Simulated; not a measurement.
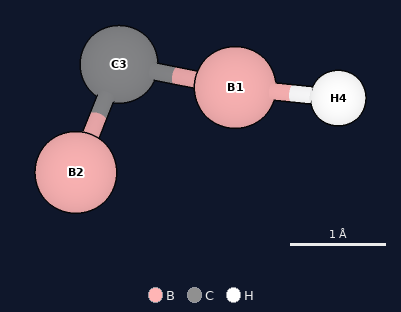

Figure 1. The structure as given in the input (ball-and-stick view, seen at a tilt; atoms are numbered from 1 in the order of the input).

Run report: CHB2, single-point calculation

System: CHB2, multiplicity 2.
Method: UKS PBE-D4/def2-TZVPP.

The geometry comes from this level: PBE0-D4/def2-TZVP.

### The input
```yaml
crystal:
  periodic: [false, false, false]
  atoms:
    - {symbol: B, position_ang: [1.179297, -0.082823, -0.055173]}
    - {symbol: B, position_ang: [-0.196383, -0.331711, 1.233474]}
    - {symbol: C, position_ang: [-0.190027, 0.038957, -0.091631]}
    - {symbol: H, position_ang: [2.351111, -0.155684, -0.135915]}
basis:
  gaussian: {orbitals: def2-TZVPP}
magnetization: {spin_polarized: true, initial_magnetization: 1}
hamiltonian: {xc: pbe, dispersion: d4}
```

Run on 2 threads of Arm Neoverse V1, 23 GiB of memory available, shared host.

Launched with:
```bash
dft run in.yaml --threads 2 --pin off --events-out ev --progress --plain --max-ram 4352MiB
```

### The program's output
```
Functional definition: PBE
  name "PBE"
  cite "Perdew, Burke & Ernzerhof, Phys. Rev. Lett. 77, 3865 (1996) doi:10.1103/PhysRevLett.77.3865"
  parent pbe
  parameter kappa = 0.804
  parameter beta = 0.06672455060314922
  exchange = pbe_x(kappa = kappa, mu = beta*pi^2/3)
  correlation = pbe_c(beta = beta)
577 factors; their error is unknown
mean field evaluation 1: about -2386.3280 eV, gradient 4.8e1 eV
mean field evaluation 2: about -2332.8311 eV, gradient 8.8e1 eV
mean field evaluation 4: about -2396.9505 eV, gradient 1.3e1 eV
mean field evaluation 8: about -2397.9503 eV, gradient 7.9e-2 eV
mean field evaluation 16: about -2397.9441 eV, gradient 2.0e-4 eV
mean field -2397.94411832 eV, -88.1228209633 hartree, gradient 3.4e-5 eV, S^2 0.758479; 0 other end points of the search recorded, 0 dependent functions left out
reference -2397.94415542 eV, -88.1228223267 hartree; 9, 8 occupied and 98, 99 virtual orbitals, 577 factors
Total energy: -2397.99869627 eV, -88.1248266660 hartree
```

### Key numbers

```json
{"quantity": "outcome", "value": "converged"}
{"quantity": "total energy", "value": "−2397.9987 eV"}
{"quantity": "mean-field energy", "value": "−2397.9442 eV"}
{"quantity": "dispersion energy", "value": "−0.0545 eV"}
{"quantity": "⟨S²⟩", "value": "0.758"}
{"quantity": "SCF solution under orbital rotations", "value": "stable"}
{"quantity": "wall time", "value": "1.1 s (CPU time 2.2 s)"}
{"quantity": "peak memory", "value": "0.14 GiB"}
```
